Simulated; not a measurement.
# Angle-resolved view of the (110) face of fcc Al (8-atom slab)

Wanted: the bands by layer, the work function or ionisation potential, and valence spectra of the (110) face of fcc Al (8-atom slab).

From the literature, measured:
- Work function, clean Al(110): 4.28 eV (quoted literature experimental value). Quoted in “Microstructure, Corrosion and Mechanical Properties of TiC Particles/Al-5Mg Composite Fillers for Tungsten Arc Welding of 5083 Aluminum Alloy”, 2019, pmc:6766326.

Program: an electronic-structure code. Level of theory: DFT, PBEsol, plane-wave PAW, default files, scalar-relativistic. Results are calculated unless marked as measured.

### Step 1. Set-up

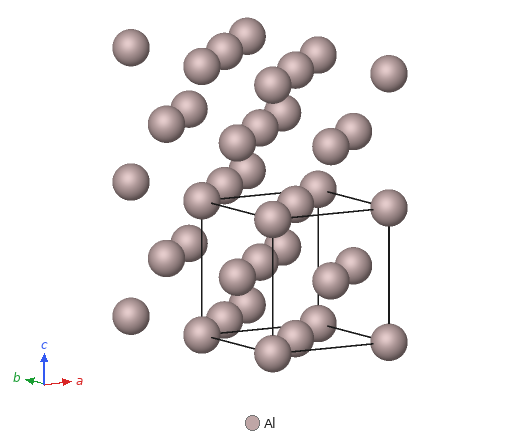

Start, viewed from a free direction; aluminium light grey. 1×2×2 cells are drawn. This picture shows the conventional cell, with its axes. Some periodic images of atoms are drawn too.

Coordinates:

```cif
data_structure
_symmetry_space_group_name_H-M 'Fm-3m'
_symmetry_Int_Tables_number 225
_cell_length_a 4.0496
_cell_length_b 4.0496
_cell_length_c 4.0496
_cell_angle_alpha 90.000
_cell_angle_beta 90.000
_cell_angle_gamma 90.000
_cell_volume 66.41
loop_
_atom_site_label
_atom_site_type_symbol
_atom_site_symmetry_multiplicity
_atom_site_Wyckoff_symbol
_atom_site_fract_x
_atom_site_fract_y
_atom_site_fract_z
_atom_site_occupancy
Al1 Al 4 a 0.00000 0.00000 0.00000 1
```

### Step 2. The crystal that the slab is cut from

The crystal itself, as given and without relaxation, is the reference for what the surface changes.

Contents of input.yaml:

```yaml
crystal:
  lattice:
    - [0.0, 2.024805, 2.024805]
    - [2.024805, 0.0, 2.024805]
    - [2.024805, 2.024805, 0.0]
  atoms:
    - { symbol: Al, position: [0.0, 0.0, 0.0] }
kpoints:
  mp_grid: { grid: [10, 10, 10] }
scf:
  occupations: { method: fermi_dirac, width: 0.05 }
  n_extra_bands: 4
hamiltonian:
  xc: pbesol
  pseudopotentials: { kind: paw }
output:
  forces: true
  stress: true
```

Command:

```sh
$ dft run input.yaml --threads 8 --pin off --max-ram 23552MiB --backend cpu --events-out ev --progress --plain --runs-dir out
```

Numbers of over 12 decimals in the logs are rounded to 6 here.

What it wrote:

```text
scf.n_extra_bands = 4 over 2 filled bands (N_el = 3.0): the run solves 6 bands
Engine: dft, aarch64-unknown-linux-gnu
Pseudopotentials: kind: paw
Pseudopotential: Al, paw, valence charge 3, recommended cutoff 420 eV (normal), Al.paw
Functional definition: PBEsol
  exchange = pbesol_x
  correlation = pbesol_c
Crystal: 1 atoms, lattice volume = 16.603 Å³
Basis set: ecut = 420 eV, 331 PW (Γ), exchange–correlation on 40×40×40 points (8 copies of the dense FFT grid, shifted against one another)
Bands: 6, of which v1, the nominal top of the filled ones, is band 2 counted from 1 (1 counted from 0)
Symmetry: 48 space group operations
Space group: Fm-3m (ITA 225), of the structure as read, at distance tolerance 2.6e-5 Å
k-points: 47 of 1000
Non-local potential: Al, projectors of the file, l = 0: 2, l = 1: 2, l = 2: 1
PAW form: soft (Blöchl's): semilocal exchange-correlation on the pseudo side does not see the compensation charge
PAW frozen core: Al, regenerated for the run's functional, and the local potential with it (the file was generated under x = pbe(κ = 0.804, μ = 0.219515), c = pbe(β = 0.066725))
PAW one-centre angular grid: Al, 110 points (default); XC on 64 Gauss nodes
Initial density: superposition of atomic densities (neutral atoms: chi_scale 0, normalization atom), corrected by the library's trained network
Initial wavefunctions: pseudopotential atomic-orbital guess
Functional: x = pbesol(κ = 0.804, μ = 0.123457), c = pbesol(β = 0.046)
SCF iter   1: F=—  HF=-524.529124 eV  |F-HF|=—  |Δ(HF+E_count)|=         —  Δρ=9.86e-4  dr2=1.18e-4  ethr=1.77e-3  ⟨swp⟩=4.8  Hψ=2459  notcnv=0
preconditioner: auto → none  [metal: Δε(μ)=0.055 eV  Ē_g=13.099 eV  σ=0.050 eV  W_gap=0.26  n_scr=0 (ndim 8)  ℏωp=15.8 eV  f_vac=0.000  D(μ)=0.99/eV (n_scr^D=14)]
SCF iter   2: F=—  HF=-524.529120 eV  |F-HF|=—  |Δ(HF+E_count)|=   3.29e-6  Δρ=4.95e-4  dr2=2.94e-5  ethr=3.92e-6  ⟨swp⟩=1.5  Hψ=686  notcnv=0
SCF iter   3: F=—  HF=-524.529135 eV  |F-HF|=—  |Δ(HF+E_count)|=   1.50e-5  Δρ=2.63e-5  dr2=1.28e-7  ethr=9.81e-7  ⟨swp⟩=1.0  Hψ=263  notcnv=0
iter 4 did not close the SCF: its close was put off for the readings that it lacked (scf_convergence_deferred on its scf_iter line)
SCF iter   4: F=-524.529135 eV  HF=-524.529135 eV  |F-HF|=1.36e-9  |Δ(HF+E_count)|=   3.58e-8  Δρ=8.14e-6  dr2=9.52e-9  ethr=4.27e-9  ⟨swp⟩=1.6  Hψ=299  notcnv=0
iter 5 did not close the SCF: its close was put off for the readings that it lacked (scf_convergence_deferred on its scf_iter line)
SCF iter   5: F=-524.529135 eV  HF=-524.529135 eV  |F-HF|=7.62e-12  |Δ(HF+E_count)|=  9.25e-10  Δρ=5.32e-7  dr2=4.30e-11  ethr=3.17e-10  ⟨swp⟩=1.1  Hψ=267  notcnv=0
SCF iter   6: F=-524.529135 eV  HF=-524.529135 eV  |F-HF|=3.41e-13  |Δ(HF+E_count)|=  1.14e-13  Δρ=3.60e-8  dr2=1.04e-13  ethr=1.43e-12  ⟨swp⟩=1.0  Hψ=684  notcnv=0
SCF 1 converged in 6 iterations: F = -524.529135 eV  dr2 = 1.04e-13
  greatest PAW one-centre occupation: 0.449 electrons in one spin orbital (limit 2), on the Al atom at site 0 (counted from 0), in its partial waves of l = 0
SCF converged after 6 iterations
Free energy (F): -524.529135 eV
Harris-Foulkes:  -524.529135 eV  (|F-HF|=3.41e-13)
Internal energy: -524.521762 eV  (E = F + TS)
E sigma→0 (E₀):  -524.525449 eV
Entropy (-TS):   -0.007373 eV (-7.373 meV/atom)
Fermi energy:    7.947829 eV
--- Per-component energies (eV) ---
  E_band       = 10.273546
  E_kinetic    = 22.741913
  E_local      = 9.683210  (includes V_loc(G=0)·N_el)
  E_nonlocal   = 10.333417
  E_hartree    = 0.099112
  E_xc         = -39.348652
  E_vxc        = -29.089122  (∫ρ·V_xc dr)
  E_paw        = -454.686847  (= ΣΔE_a)
  E_vpaw       = -3.594093  (= ΣTr[D̂ρ^β])
  E_aug_tail   = -0.000003  (compensation charges beyond the density's cutoff)
  E_ewald      = -73.363052
  E_core_change = 0.019139  (= ΣΔE_core)
  E_smearing   = -0.007373  (= −TS)
  E_closure    = 0.000000  (closes the sum)
  Σ components = -524.529135   (vs F -524.529135, Δ=0.00e0)
--- Forces (eV/Å), atoms counted from 1 ---
  atom   1  Al    -0.00000000    -0.00000000     0.00000000
  max |Σ_I F_I| component: 3.70e-32 eV/Å
--- Stress (GPa, compression-positive) ---
       -2.024730      -0.000000      -0.000000
       -0.000000      -2.024730       0.000000
       -0.000000      -0.000000      -2.024730
  P = ⅓ Tr σ = -2.0247 GPa (-20.247 kbar)
```

Wall time 0.76 s (8 threads of Arm Neoverse V1, shared host); peak memory 0.25 GiB; 1.2 s of CPU time.

This step gave:

* free energy: -524.5291 eV
* energy at zero smearing: -524.5254 eV
* smearing term TS: 0.007373 eV
* Fermi energy: 7.948 eV
* symmetry operations: 48
* pressure: -2.025 GPa

At -2.0 GPa the cell is away from the equilibrium volume of this level: left free, it would shrink.

### Step 3. Relaxation

System of this step: Al. The cell holds 8 atoms: 8 Al. Its edges and angles: a = 4.050 Å, b = 2.864 Å, c = 26.022 Å, α = 90.0°, β = 90.0°, γ = 90.0°. It derives from Al. How the cell was made: stoichiometric; both faces alike. Regions: L1, 1 atom (1 Al); L2, 1 atom (1 Al); L3, 1 atom (1 Al); mid, 2 atoms (2 Al); rest, 3 atoms (3 Al). Vacuum lies along c.

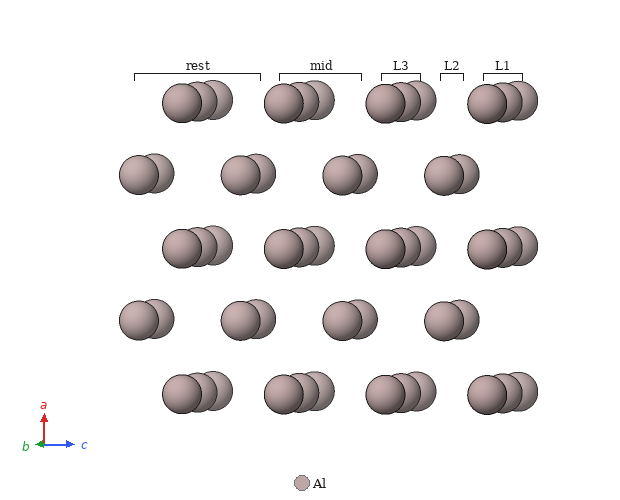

The cell of this step (aluminium light grey). 2×2×1 cells are drawn. Some periodic images of atoms are drawn too.

Levels and vacuum steps follow bond lengths, so the atoms are relaxed first. 2 atoms are held to stand for the bulk.

Contents of input.yaml:

```yaml
crystal:
  lattice:
    - [4.04961, 0.0, 0.0]
    - [0.0, 2.8635066922, 0.0]
    - [0.0, 0.0, 26.0222734226]
  atoms:
    - { symbol: Al, position: [1.0, 0.0, 0.692571057] }
    - { symbol: Al, position: [0.5, 0.5, 0.637550755] }
    - { symbol: Al, position: [1.0, 0.0, 0.582530453] }
    - { symbol: Al, position: [0.5, 0.5, 0.527510151] }
    - { symbol: Al, position: [1.0, 0.0, 0.472489849] }
    - { symbol: Al, position: [0.5, 0.5, 0.417469547] }
    - { symbol: Al, position: [1.0, 0.0, 0.362449245] }
    - { symbol: Al, position: [0.5, 0.5, 0.307428943] }
kpoints:
  mp_grid: { grid: [8, 10, 1] }
scf:
  occupations: { method: fermi_dirac, width: 0.05 }
  n_extra_bands: 8
hamiltonian:
  xc: pbesol
  pseudopotentials: { kind: paw }
output:
  forces: true
  write_potential: true
  volumetric_format: []
relax:
  f_tol: 0.03
  max_steps: 45
  constraints: [{ sites: [3, 4] }]
```

What it wrote:

```text
[...]
Crystal: 8 atoms, lattice volume = 301.757 Å³
Basis set: ecut = 420 eV, 5903 PW (Γ), exchange–correlation on 60×40×360 points (8 copies of the dense FFT grid, shifted against one another)
Bands: 20, of which v1, the nominal top of the filled ones, is band 12 counted from 1 (11 counted from 0)
Symmetry: 8 space group operations
[...]
k-points: 30 of 80
[...]
SCF iter   1: F=—  HF=-4194.710286 eV  |F-HF|=—  |Δ(HF+E_count)|=         —  Δρ=1.19e-3  dr2=2.78e-2  ethr=1.77e-3  ⟨swp⟩=9.9  Hψ=4324  notcnv=0  defer=4
[...]
SCF iter   6: F=-4194.710412 eV  HF=-4194.710412 eV  |F-HF|=1.12e-8  |Δ(HF+E_count)|=   1.13e-7  Δρ=1.32e-6  dr2=1.02e-8  ethr=1.39e-9  ⟨swp⟩=8.4  Hψ=4436  notcnv=0
SCF 1 converged in 6 iterations: F = -4194.710412 eV  dr2 = 1.02e-8
[...]
relax step   1: F+E_penalty+E_count = -4194.71041239 eV  Δ(F+E_penalty+E_count) = +0.000e0 eV  max|allowed force component| = 2.616e-1 eV/Å  Δτ_max = 0.0000 Å  (6 SCF iters, dr2 threshold 2.25e-5 eV, accepted)
[...]
iter 1 solved again at ethr=2.86e-4 eV; its pass at ethr=3.10e-3 eV (dr2=6.86e-2 eV) is discarded
[...]
SCF iter   5: F=-4194.737534 eV  HF=-4194.737534 eV  |F-HF|=7.79e-8  |Δ(HF+E_count)|=   8.21e-7  Δρ=3.96e-6  dr2=5.41e-8  ethr=6.92e-9  ⟨swp⟩=9.2  Hψ=4403  notcnv=0
SCF 2 converged in 5 iterations: F = -4194.737534 eV  dr2 = 5.41e-8
[...]
relax step   2: F+E_penalty+E_count = -4194.73753377 eV  Δ(F+E_penalty+E_count) = -2.712e-2 eV  max|allowed force component| = 8.689e-2 eV/Å  Δτ_max = 0.0715 Å  (5 SCF iters, dr2 threshold 4.28e-6 eV, accepted)
SCF iter   1: F=—  HF=-4194.740206 eV  |F-HF|=—  |Δ(HF+E_count)|=         —  Δρ=4.38e-4  dr2=3.56e-3  ethr=2.97e-4  ⟨swp⟩=2.6  Hψ=1603  notcnv=0  defer=39
[...]
SCF iter   5: F=-4194.739622 eV  HF=-4194.739622 eV  |F-HF|=3.40e-9  |Δ(HF+E_count)|=   2.12e-7  Δρ=1.59e-6  dr2=3.06e-8  ethr=4.17e-10  ⟨swp⟩=10.7  Hψ=4212  notcnv=0
SCF 3 converged in 5 iterations: F = -4194.739622 eV  dr2 = 3.06e-8
relax step   3: F+E_penalty+E_count = -4194.73962218 eV  Δ(F+E_penalty+E_count) = -2.088e-3 eV  max|allowed force component| = 2.899e-3 eV/Å  Δτ_max = 0.0201 Å  (5 SCF iters, accepted)
NSCF: frozen V_eff on 30 k-points
the band table was solved once a step of the walk had ended and its energy, with any forces and stress, was formed, with the checks that follow a solve (5440 applications of the Hamiltonian). They found nothing against the state; the energy, forces and stress were not computed again (output.eigenvalues in the input reference)
WARN: The output density's exchange-correlation potential varies sharply where the density is thin. Do not read a vacuum level from v_tot or v_xc, or from such a field of the output density. On a cell that repeats whose density bears no net charge and no dipole along the vacuum's axis use v_es (v_loc + v_h of the components); under efield.dipole_correction with no amplitude use v_es + v_field, which holds any externa [...]
SCF converged after 5 iterations
Free energy (F): -4194.739622 eV
[...]
Internal energy: -4194.715370 eV  (E = F + TS)
E sigma→0 (E₀):  -4194.727496 eV
Entropy (-TS):   -0.024253 eV (-3.032 meV/atom)
Fermi energy:    1.163623 eV
[...]
--- Forces (eV/Å), atoms counted from 1 ---
  atom   1  Al     0.00000000     0.00000000    -0.00187295
  atom   2  Al     0.00000000     0.00000000    -0.00221348
  atom   3  Al     0.00000000     0.00000000    -0.00289895
  atom   4  Al     0.00000000     0.00000000     0.18188076
  atom   5  Al     0.00000000     0.00000000    -0.18188076
  atom   6  Al     0.00000000     0.00000000     0.00289895
  atom   7  Al     0.00000000     0.00000000     0.00221348
  atom   8  Al     0.00000000     0.00000000     0.00187295
  max |Σ_I F_I| component: 2.99e-17 eV/Å
--- Band table (eV; the first three rows and the last of 30) ---
  k-point 0: bands = [... 8 lower, -0.1729, -0.1527, 0.1933, 0.5622, 1.5174, 1.7996, 2.1760, 3.4274, ... 4 higher]
  k-point 1: bands = [... 8 lower, -0.0005, 0.0066, 0.3581, 0.7321, 1.6758, 1.9647, 2.3062, 3.5804, ... 4 higher]
  k-point 2: bands = [... 8 lower, 0.4213, 0.4657, 0.8526, 1.2026, 1.3914, 2.2441, 2.3661, 2.4600, ... 4 higher]
  k-point 29: bands = [... 8 lower, -1.4914, -1.4914, -1.1251, -1.1251, -0.0347, -0.0347, 0.7988, 0.7988, ... 4 higher]
--- Relaxed structure (3 steps of the walk, 3 accepted, 0 SCFs on fresh bases) ---
  F+E_penalty+E_count = -4194.73962218 eV   max|allowed force component| = 2.899e-3 eV/Å
  atoms:
    - { symbol: Al, position: [1.0, 0, 0.690595] }
    - { symbol: Al, position: [0.5, 0.500000, 0.639851] }
    - { symbol: Al, position: [1.0, 0.0, 0.583245] }
    - { symbol: Al, position: [0.5, 0.500000, 0.527510151] }
    - { symbol: Al, position: [1.0, 0.0, 0.472490] }
    - { symbol: Al, position: [0.5, 0.500000, 0.416755] }
    - { symbol: Al, position: [1.0, 0.0, 0.360149] }
    - { symbol: Al, position: [0.5, 0.500000, 0.309405] }
```

It took 5.2 s on 8 threads; peak memory 0.78 GiB.

Relaxation path:

```csv
step,energy less that of the first step (eV),largest force component (eV/Å)
1,0.0000,0.2616
2,-0.0271,0.0869
3,-0.0292,0.0029
```

Forces are held to the 8 operations that the run works with; a distortion that breaks them can't arise in this run.

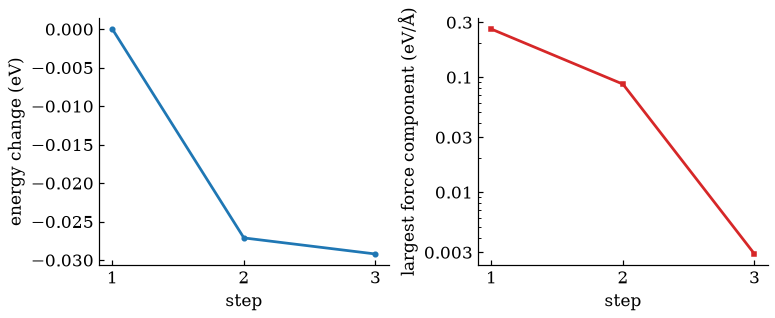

Energy and largest force along the relaxation.

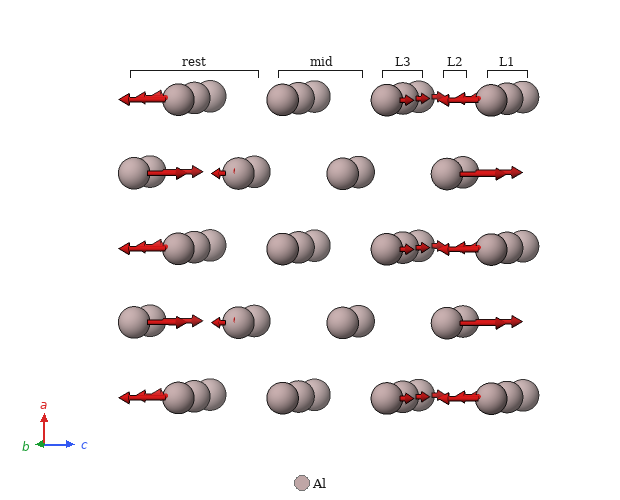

Displacements in the relaxation, exaggerated; the longest in the cell stands for 0.06 Å. 2×2×1 cells are drawn. Some periodic images of atoms are drawn too.

The atoms that moved most (Å):

```
atom     dx     dy      dz  length
 Al7  0.000  0.000  -0.060   0.060
 Al2  0.000  0.000   0.060   0.060
 Al8  0.000  0.000   0.051   0.051
 Al1  0.000  0.000  -0.051   0.051
 Al6  0.000  0.000  -0.019   0.019
 Al3  0.000  0.000   0.019   0.019
```

Final coordinates:

```cif
data_structure
_symmetry_space_group_name_H-M 'P 1'
_symmetry_Int_Tables_number 1
_cell_length_a 4.0496
_cell_length_b 2.8635
_cell_length_c 26.0223
_cell_angle_alpha 90.000
_cell_angle_beta 90.000
_cell_angle_gamma 90.000
_cell_volume 301.76
loop_
_atom_site_label
_atom_site_type_symbol
_atom_site_fract_x
_atom_site_fract_y
_atom_site_fract_z
_atom_site_occupancy
Al1 Al 0.00000 0.00000 0.69060 1
Al2 Al 0.50000 0.50000 0.63985 1
Al3 Al 0.00000 0.00000 0.58324 1
Al4 Al 0.50000 0.50000 0.52751 1
Al5 Al 0.00000 0.00000 0.47249 1
Al6 Al 0.50000 0.50000 0.41676 1
Al7 Al 0.00000 0.00000 0.36015 1
Al8 Al 0.50000 0.50000 0.30940 1
```

Numbers from this step:

```
free energy               : -4194.7396 eV
energy at zero smearing   : -4194.7275 eV
smearing term TS          : 0.02425 eV
Fermi energy              : 1.164 eV
symmetry operations       : 8
work function, upper face : 4.179 eV
work function, lower face : 4.179 eV
```

The relaxation ends 3.7 meV an atom lower, with a largest force component of 0.0029 eV/Å on the free atoms.

### Step 4. Layer-resolved bands, DOS and potential

The main run: bands along the zone's path, each state's share in the top and middle regions, the DOS and the planar potential.

Contents of input.yaml:

```yaml
crystal:
  lattice:
    - [4.04961, 0.0, 0.0]
    - [0.0, 2.8635066922, 0.0]
    - [0.0, 0.0, 26.0222734226]
  atoms:
    - { symbol: Al, position: [1.0, 0.0, 0.690595128] }
    - { symbol: Al, position: [0.5, 0.5, 0.63985087] }
    - { symbol: Al, position: [1.0, 0.0, 0.5832447512] }
    - { symbol: Al, position: [0.5, 0.5, 0.527510151] }
    - { symbol: Al, position: [1.0, 0.0, 0.472489849] }
    - { symbol: Al, position: [0.5, 0.5, 0.4167552488] }
    - { symbol: Al, position: [1.0, 0.0, 0.36014913] }
    - { symbol: Al, position: [0.5, 0.5, 0.309404872] }
kpoints:
  mp_grid: { grid: [10, 14, 1] }
scf:
  occupations: { method: fermi_dirac, width: 0.05 }
  n_extra_bands: 10
hamiltonian:
  xc: pbesol
  pseudopotentials: { kind: paw }
output:
  forces: true
  write_potential: true
  volumetric_format: []
  dos:
    projected: true
    de: 0.05
    e_range: [-30, 12]
    method: { smearing: { sigma: 0.15, scheme: gaussian } }
  eigenstates:
    kpoints:
      - [0.5, 0.0, 0.0]
      - [0.45, 0.0, 0.0]
      - [0.4, 0.0, 0.0]
      - [0.35, 0.0, 0.0]
      - [0.3, 0.0, 0.0]
      - [0.25, 0.0, 0.0]
      # [... 40 more points ...]
      - [0.5, 0.07142857, 0.0]
      - [0.5, 0.03571429, 0.0]
    e_range: [-8.0, 4.0]
    unfold:
      supercell_matrix: [[1, 0, 0], [0, 1, 0], [0, 0, 1]]
      layers:
        axis: 3
        edges: [0.15569, 0.388452, 0.420953, 0.579047, 0.611548, 0.844309]
```

What it wrote:

```text
[...]
Crystal: 8 atoms, lattice volume = 301.757 Å³
Basis set: ecut = 420 eV, 5903 PW (Γ), exchange–correlation on 60×40×360 points (8 copies of the dense FFT grid, shifted against one another)
Bands: 22, of which v1, the nominal top of the filled ones, is band 12 counted from 1 (11 counted from 0)
Symmetry: 8 space group operations
[...]
k-points: 48 of 140
[...]
SCF iter   1: F=—  HF=-4194.702091 eV  |F-HF|=—  |Δ(HF+E_count)|=         —  Δρ=1.14e-3  dr2=6.02e-3  ethr=1.77e-3  ⟨swp⟩=9.4  Hψ=7354  notcnv=0  defer=24
[...]
SCF iter   6: F=-4194.703143 eV  HF=-4194.703143 eV  |F-HF|=1.75e-8  |Δ(HF+E_count)|=   3.11e-7  Δρ=1.35e-6  dr2=8.80e-9  ethr=4.17e-10  ⟨swp⟩=19.2  Hψ=9233  notcnv=0
SCF 1 converged in 6 iterations: F = -4194.703143 eV  dr2 = 8.80e-9
[...]
SCF converged after 6 iterations
Free energy (F): -4194.703143 eV
[...]
Internal energy: -4194.672359 eV  (E = F + TS)
E sigma→0 (E₀):  -4194.687751 eV
Entropy (-TS):   -0.030784 eV (-3.848 meV/atom)
Fermi energy:    1.152205 eV
[...]
--- Forces (eV/Å), atoms counted from 1 ---
  atom   1  Al     0.00000000     0.00000000    -0.01767647
  atom   2  Al     0.00000000     0.00000000    -0.04568080
  atom   3  Al     0.00000000     0.00000000    -0.03739118
  atom   4  Al     0.00000000     0.00000000     0.13626780
  atom   5  Al     0.00000000     0.00000000    -0.13626780
  atom   6  Al     0.00000000     0.00000000     0.03739118
  atom   7  Al     0.00000000     0.00000000     0.04568080
  atom   8  Al     0.00000000     0.00000000     0.01767647
  max |Σ_I F_I| component: 0.00e0 eV/Å
--- Band table (eV; the first three rows and the last of 48) ---
  k-point 0: bands = [... 8 lower, -0.1466, -0.1461, 0.2058, 0.5718, 1.5247, 1.8104, 2.1867, 3.4389, ... 6 higher]
  k-point 1: bands = [... 8 lower, -0.0648, -0.0579, 0.2899, 0.6588, 1.6067, 1.8946, 2.2571, 3.5181, ... 6 higher]
  k-point 2: bands = [... 8 lower, 0.1722, 0.2019, 0.5422, 0.9148, 1.8271, 2.1474, 2.3886, 3.2280, ... 6 higher]
  k-point 47: bands = [... 8 lower, -1.4794, -1.4794, -1.1084, -1.1084, -0.0235, -0.0235, 0.8026, 0.8026, ... 6 higher]
```

Wall time 6.7 s (8 threads); peak memory 0.92 GiB; 46 s of CPU time.

This step gave:

```yaml
free_energy: -4194.7031 eV
energy_at_zero_smearing: -4194.6878 eV
smearing_term_ts: 0.03078 eV
fermi_energy: 1.152 eV
zero_of_energy: Fermi level
share_of_occupied_states_in_no_projected_shell: 0.0153 of the occupied states in the window
dos_at_the_fermi_level: 3.885 states/eV/cell
work_function_upper_face: 4.181 eV
work_function_lower_face: 4.181 eV
```

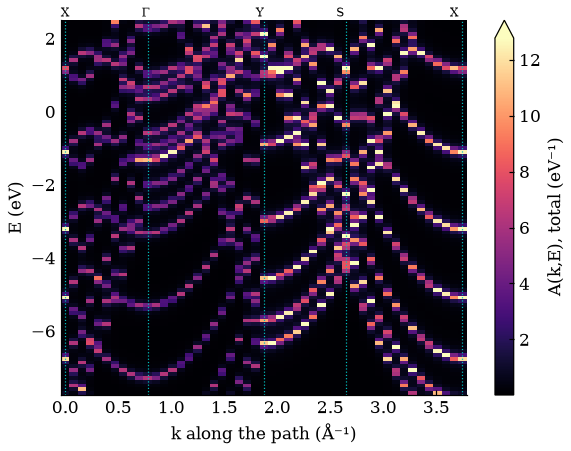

A(k,E), total over k along the path and E. Zero: Fermi level.

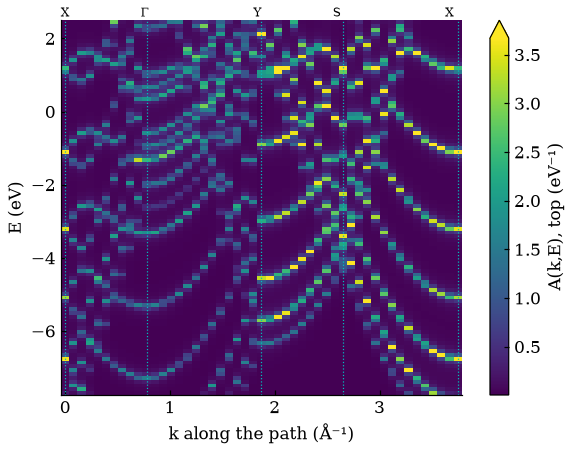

A(k,E), top over k along the path and E. Zero: Fermi level.

(Continued in part 2 of 3.)

[Logs are printed without paths, hosts, clocks, repeated set-up lines and the standing remarks that a program may print on its own settings, such as how far it seeks lower states.]

[Hosts, paths, dates, database ids (printed as entryN), source tags and the programs' standing remarks are cut or masked in the printed files.]

[Maps of the electrostatic potential energy from the program leave out the sawtooth potential of an applied field or a dipole correction, so their vacuum need not be flat; work functions include it.]
